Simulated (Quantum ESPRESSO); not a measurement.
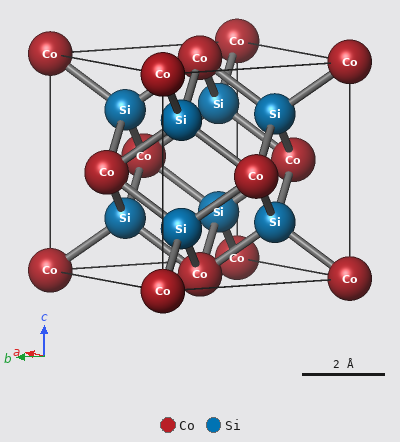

The structure (ball-and-stick view of the cell 4 times as large as that of the calculation, set on its symmetry axes, seen at an oblique angle). Near neighbours in the crystal (not all of them lie inside the picture): Co has 8 Si at 2.32 Å; Si has 4 Co at 2.32 Å.

Run report: CoSi₂, single-point calculation (part 1 of 2)

System: CoSi₂ (Fm-3m, 3 atoms in the cell).
Method: Kohn-Sham DFT of a periodic cell, PBEsol, DFT+U, GBRV 1.5 PBEsol (Quantum ESPRESSO 7.5).

The structure derives from an entry of the Crystallography Open Database.

The input:
```
&CONTROL
  calculation = 'scf'
  prefix = 'pwscf'
  outdir = './tmp'
  pseudo_dir = './pseudo'
  tprnfor = .true.
  tstress = .true.
  disk_io = 'nowf'
/
&SYSTEM
  ibrav = 0
  A = 3.78726392
  nat = 3
  ntyp = 3
  ecutwfc = 56
  ecutrho = 448
  nbnd = 44
  occupations = 'smearing'
  smearing = 'fd'
  degauss = 0.00367493
  noncolin = .true.
  starting_magnetization(1) = 0.0053
  angle1(1) = 131.25
  angle2(1) = 78.86
  starting_magnetization(2) = 0
  starting_magnetization(3) = 0
/
&ELECTRONS
  conv_thr = 6d-10
  electron_maxstep = 120
  mixing_beta = 0.3
/
ATOMIC_SPECIES
Co    58.9332 co_pbesol_v1.2.uspp.F.UPF
Si1   28.0850 si_pbesol_v1.uspp.F.UPF
Si2   28.0850 si_pbesol_v1.uspp.F.UPF
CELL_PARAMETERS alat
   0.0000000000    0.7071067812    0.7071067812
   0.7071067812    0.0000000000    0.7071067812
   0.7071067812    0.7071067812    0.0000000000
ATOMIC_POSITIONS alat
Co     0.0000000000    0.0000000000    0.0000000000
Si1    1.0606601718    1.0606601718    1.0606601718
Si2    0.3535533906    0.3535533906    0.3535533906
K_POINTS automatic
6 6 6 0 0 0
HUBBARD {ortho-atomic}
U Co-3d 2.0
```

Launched with:
```bash
OMP_NUM_THREADS=1 mpirun -n 2 pw.x -nk 2 -in pw.in > pw.out
```

The program's output:
```
This program is part of the open-source Quantum ESPRESSO suite
     for quantum simulation of materials; please cite
         "P. Giannozzi et al., J. Phys.:Condens. Matter 21 395502 (2009);
         "P. Giannozzi et al., J. Phys.:Condens. Matter 29 465901 (2017);
         "P. Giannozzi et al., J. Chem. Phys. 152 154105 (2020);
          URL
     in publications or presentations arising from this work. More details at

     Fixed quantization axis for GGA:     0.145261    0.737674   -0.659346

     K-points division:     npool     =       2
     Subspace diagonalization in iterative solution of the eigenvalue problem:
     a serial algorithm will be used

     G-vector sticks info
     --------------------
     sticks:   dense  smooth     PW     G-vecs:    dense   smooth      PW
     Sum        1573     793    241                41391    14649    2445

     Using Slab Decomposition

     bravais-lattice index     =            0
     lattice parameter (alat)  =       7.1569  a.u.
     unit-cell volume          =     259.2139 (a.u.)^3
     number of atoms/cell      =            3
     number of atomic types    =            3
     number of electrons       =        25.00
     number of Kohn-Sham states=           44
     kinetic-energy cutoff     =      56.0000  Ry
     charge density cutoff     =     448.0000  Ry
     scf convergence threshold =      6.0E-10
     mixing beta               =       0.3000
     number of iterations used =            8  plain     mixing
     Exchange-correlation= SLA  PW   PSX  PSC
                           (   1   4  10   8   0   0   0)
     Noncollinear calculation without spin-orbit

     Hubbard projectors: ortho-atomic
     Hubbard parameters of DFT+U (Dudarev formulation) in eV:
     U(Co-3d) =  2.0000

     Internal variables: lda_plus_u =T, lda_plus_u_kind = 0

     Internal variables: orbital_resolved =F, hub_pot_fix =F, apply_U = F

     celldm(1)=   7.156892  celldm(2)=   0.000000  celldm(3)=   0.000000
     celldm(4)=   0.000000  celldm(5)=   0.000000  celldm(6)=   0.000000

     crystal axes: (cart. coord. in units of alat)
               a(1) = (   0.000000   0.707107   0.707107 )
               a(2) = (   0.707107   0.000000   0.707107 )
               a(3) = (   0.707107   0.707107   0.000000 )

     reciprocal axes: (cart. coord. in units 2 pi/alat)
               b(1) = ( -0.707107  0.707107  0.707107 )
               b(2) = (  0.707107 -0.707107  0.707107 )
               b(3) = (  0.707107  0.707107 -0.707107 )

     PseudoPot. # 1 for Co read from file:
     co_pbesol_v1.2.uspp.F.UPF
     Pseudo is Ultrasoft + core correction, Zval = 17.0
     Generated by new atomic code, or converted to UPF format
     Using radial grid of  863 points,  6 beta functions with:
                l(1) =   0
                l(2) =   0
                l(3) =   1
                l(4) =   1
                l(5) =   2
                l(6) =   2
     Q(r) pseudized with  8 coefficients,  rinner =    1.200   1.200   1.200
                                                       1.200   1.200

     PseudoPot. # 2 for Si read from file:
     si_pbesol_v1.uspp.F.UPF
     Pseudo is Ultrasoft + core correction, Zval =  4.0
     Generated by new atomic code, or converted to UPF format
     Using radial grid of  899 points,  6 beta functions with:
                l(1) =   0
                l(2) =   0
                l(3) =   1
                l(4) =   1
                l(5) =   2
                l(6) =   2
     Q(r) pseudized with  8 coefficients,  rinner =    0.900   0.900   0.900
                                                       0.900   0.900

     PseudoPot. # 3 for Si read from file:
     si_pbesol_v1.uspp.F.UPF
     Pseudo is Ultrasoft + core correction, Zval =  4.0
     Generated by new atomic code, or converted to UPF format
     Using radial grid of  899 points,  6 beta functions with:
                l(1) =   0
                l(2) =   0
                l(3) =   1
                l(4) =   1
                l(5) =   2
                l(6) =   2
     Q(r) pseudized with  8 coefficients,  rinner =    0.900   0.900   0.900
                                                       0.900   0.900

     atomic species   valence    mass     pseudopotential
     Co               17.00    58.93320     Co( 1.00)
     Si1               4.00    28.08500     Si( 1.00)
     Si2               4.00    28.08500     Si( 1.00)

     No symmetry found

   Cartesian axes

     site n.     atom                  positions (alat units)
         1        Co     tau(   1) = (   0.0000000   0.0000000   0.0000000  )
         2        Si1    tau(   2) = (   1.0606602   1.0606602   1.0606602  )
         3        Si2    tau(   3) = (   0.3535534   0.3535534   0.3535534  )

     number of k points=   216  Fermi-Dirac smearing, width (Ry)=  0.0037

     Number of k-points >= 100: set verbosity='high' to print them.

     Dense  grid:    41391 G-vectors     FFT dimensions: (  50,  50,  50)

     Smooth grid:    14649 G-vectors     FFT dimensions: (  36,  36,  36)

     Check: negative core charge=   -0.000010
     Generating pointlists ...
     new r_m :   0.2526 (alat units)  1.8079 (a.u.) for type    1
     new r_m :   0.2526 (alat units)  1.8079 (a.u.) for type    2
     new r_m :   0.2526 (alat units)  1.8079 (a.u.) for type    3

     Initial potential from superposition of free atoms

     starting charge      23.9987, renormalised to      25.0000

     STARTING HUBBARD OCCUPATIONS:

     ================= HUBBARD OCCUPATIONS ================
     ------------------------ ATOM    1 ------------------------
     Tr[ns(  1)] (up, down, total) =   2.51098  4.48902  7.00000
     eigenvalues:
       0.400  0.400  0.400  0.400  0.400  1.000  1.000  1.000  1.000  1.000
     eigenvectors (columns):
       0.019 -0.053 -0.136 -0.008 -0.000 -0.223 -0.035  0.117  0.000  0.000
       0.137  0.020  0.006  0.082 -0.000 -0.008 -0.067 -0.032 -0.007  0.000
       0.235 -0.817  0.027 -0.195 -0.000 -0.112  0.054 -0.209  0.001  0.000
       0.066  0.048 -0.003 -0.122 -0.000 -0.000  0.007  0.002 -0.066  0.000
       0.000  0.000 -0.000 -0.000  0.176  0.000 -0.000 -0.000  0.000  0.080
       0.015 -0.010 -0.387  0.013 -0.000 -0.473 -0.161  0.625  0.000  0.000
      -0.350 -0.051 -0.019 -0.211 -0.000  0.065 -0.882 -0.188 -0.092  0.000
       0.009 -0.034  0.024 -0.009 -0.000  0.552  0.010  0.314  0.006  0.000
       0.175  0.127 -0.007 -0.321 -0.000  0.003 -0.084 -0.019  0.849  0.000
       0.000  0.000  0.000  0.000 -0.413  0.000  0.000 -0.000  0.000  0.911
     occupations, | n_(i1, i2)^(sigma1, sigma2) |:
       0.502  0.000  0.000  0.000  0.000  0.226  0.000  0.000  0.000  0.000
       0.000  0.502  0.000  0.000  0.000  0.000  0.226  0.000  0.000  0.000
       0.000  0.000  0.502  0.000  0.000  0.000  0.000  0.226  0.000  0.000
       0.000  0.000  0.000  0.502  0.000  0.000  0.000  0.000  0.226  0.000
       0.000  0.000  0.000  0.000  0.502  0.000  0.000  0.000  0.000  0.226
       0.226  0.000  0.000  0.000  0.000  0.898  0.000  0.000  0.000  0.000
       0.000  0.226  0.000  0.000  0.000  0.000  0.898  0.000  0.000  0.000
       0.000  0.000  0.226  0.000  0.000  0.000  0.000  0.898  0.000  0.000
       0.000  0.000  0.000  0.226  0.000  0.000  0.000  0.000  0.898  0.000
       0.000  0.000  0.000  0.000  0.226  0.000  0.000  0.000  0.000  0.898
     Atomic magnetic moment mx, my, mz =     0.435782    2.213021   -1.978037

     Number of occupied Hubbard levels =    7.0000

 ==============================================================================
     atom number    1 relative position :    0.0000   0.0000   0.0000
     charge :    15.853323  (integrated on a sphere of radius 0.253)
     magnetization :          0.011786    0.059850   -0.053495
     magnetization/charge:    0.000743    0.003775   -0.003374
     polar coord.: r, theta, phi [deg] :     0.081134  131.250000   78.860000

 ==============================================================================

 ==============================================================================
     atom number    2 relative position :    1.0607   1.0607   1.0607
     charge :     1.832372  (integrated on a sphere of radius 0.253)
     magnetization :          0.000087    0.000442   -0.000395
     magnetization/charge:    0.000047    0.000241   -0.000216
     polar coord.: r, theta, phi [deg] :     0.000599  131.250000   78.860000

 ==============================================================================

 ==============================================================================
     atom number    3 relative position :    0.3536   0.3536   0.3536
     charge :     1.832372  (integrated on a sphere of radius 0.253)
     magnetization :          0.000087    0.000442   -0.000395
     magnetization/charge:    0.000047    0.000241   -0.000216
     polar coord.: r, theta, phi [deg] :     0.000599  131.250000   78.860000

 ==============================================================================

     Atomic wfc used for Hubbard projectors are orthogonalized

     Starting wfcs are   42 randomized atomic wfcs +    2 random wfcs

     Self-consistent Calculation

     iteration #  1     ecut=    56.00 Ry     beta= 0.30
     Davidson diagonalization with overlap
     ethr =  1.00E-02,  avg # of iterations =  5.6

     ================= HUBBARD OCCUPATIONS ================
     ------------------------ ATOM    1 ------------------------
     Tr[ns(  1)] (up, down, total) =   1.60957  2.32722  3.93679
     eigenvalues:
       0.200  0.200  0.341  0.341  0.341  0.475  0.475  0.475  0.543  0.544
     eigenvectors (columns):
       0.232  0.368  0.000  0.000  0.000 -0.000 -0.000 -0.000 -0.345 -0.014
       0.000  0.000  0.112 -0.343 -0.224 -0.059 -0.262 -0.132  0.000  0.000
      -0.000 -0.000  0.151 -0.027  0.371 -0.080  0.009 -0.057  0.000  0.000
       0.354 -0.294 -0.000 -0.000 -0.000  0.000 -0.000  0.000 -0.009  0.306
       0.000 -0.000  0.146  0.083 -0.054 -0.046 -0.021  0.062  0.000 -0.000
      -0.369  0.040 -0.000  0.000  0.000 -0.000 -0.000  0.000 -0.636 -0.018
      -0.000  0.000 -0.152  0.070 -0.307 -0.246 -0.587 -0.380  0.000  0.000
       0.000  0.000 -0.168  0.323  0.040  0.626 -0.441  0.321  0.000  0.000
      -0.116 -0.313  0.000  0.000 -0.000 -0.000  0.000  0.000 -0.029  0.729
       0.000  0.000 -0.342 -0.194  0.125 -0.527 -0.236  0.705  0.000 -0.000
     occupations, | n_(i1, i2)^(sigma1, sigma2) |:
       0.258  0.000  0.000  0.000  0.000  0.129  0.000  0.000  0.000  0.000
       0.000  0.364  0.000  0.000  0.000  0.000  0.050  0.000  0.000  0.000
       0.000  0.000  0.364  0.000  0.000  0.000  0.000  0.050  0.000  0.000
       0.000  0.000  0.000  0.259  0.000  0.000  0.000  0.000  0.129  0.000
       0.000  0.000  0.000  0.000  0.364  0.000  0.000  0.000  0.000  0.050
       0.129  0.000  0.000  0.000  0.000  0.485  0.000  0.000  0.000  0.000
       0.000  0.050  0.000  0.000  0.000  0.000  0.452  0.000  0.000  0.000
       0.000  0.000  0.050  0.000  0.000  0.000  0.000  0.452  0.000  0.000
       0.000  0.000  0.000  0.129  0.000  0.000  0.000  0.000  0.485  0.000
       0.000  0.000  0.000  0.000  0.050  0.000  0.000  0.000  0.000  0.452
     Atomic magnetic moment mx, my, mz =     0.158120    0.803080   -0.717651

     Number of occupied Hubbard levels =    3.9368

     total energy              =    -312.02993338 Ry
     estimated scf accuracy    <      14.55179941 Ry

     total magnetization       =     0.17     0.87    -0.78 Bohr mag/cell
     absolute magnetization    =     1.29 Bohr mag/cell

     iteration #  2     ecut=    56.00 Ry     beta= 0.30
     Davidson diagonalization with overlap
     ethr =  1.00E-02,  avg # of iterations =  3.0

     total energy              =    -316.76045703 Ry
     estimated scf accuracy    <      14.06123239 Ry

     total magnetization       =     0.01     0.07    -0.06 Bohr mag/cell
     absolute magnetization    =     0.09 Bohr mag/cell

     iteration #  3     ecut=    56.00 Ry     beta= 0.30
     Davidson diagonalization with overlap
     ethr =  1.00E-02,  avg # of iterations =  2.0

     total energy              =    -317.49321894 Ry
     estimated scf accuracy    <       1.92726922 Ry

     total magnetization       =     0.01     0.06    -0.06 Bohr mag/cell
     absolute magnetization    =     0.12 Bohr mag/cell

     iteration #  4     ecut=    56.00 Ry     beta= 0.30
     Davidson diagonalization with overlap
     ethr =  7.71E-03,  avg # of iterations =  1.0

     total energy              =    -318.15888348 Ry
     estimated scf accuracy    <       1.41251662 Ry

     total magnetization       =     0.01     0.07    -0.06 Bohr mag/cell
     absolute magnetization    =     0.13 Bohr mag/cell

     iteration #  5     ecut=    56.00 Ry     beta= 0.30
     Davidson diagonalization with overlap
     ethr =  5.65E-03,  avg # of iterations =  2.0

     total energy              =    -316.97556464 Ry
     estimated scf accuracy    <       7.52854226 Ry

     total magnetization       =     0.00     0.01    -0.01 Bohr mag/cell
     absolute magnetization    =     0.03 Bohr mag/cell

     iteration #  6     ecut=    56.00 Ry     beta= 0.30
     Davidson diagonalization with overlap
     ethr =  5.65E-03,  avg # of iterations =  2.0

     total energy              =    -317.45732147 Ry
     estimated scf accuracy    <       0.40110777 Ry

     total magnetization       =     0.01     0.05    -0.04 Bohr mag/cell
     absolute magnetization    =     0.09 Bohr mag/cell

     iteration #  7     ecut=    56.00 Ry     beta= 0.30
     Davidson diagonalization with overlap
     ethr =  1.60E-03,  avg # of iterations =  1.0

     total energy              =    -317.46746456 Ry
     estimated scf accuracy    <       0.38844847 Ry

     total magnetization       =     0.01     0.05    -0.04 Bohr mag/cell
     absolute magnetization    =     0.09 Bohr mag/cell
```

Time and hardware: the PBEsol+U single point behind this (3 atoms in its input) needed 14 min on 2 MPI ranks of Arm Neoverse V2. The host was shared with other jobs, which can slow a run.
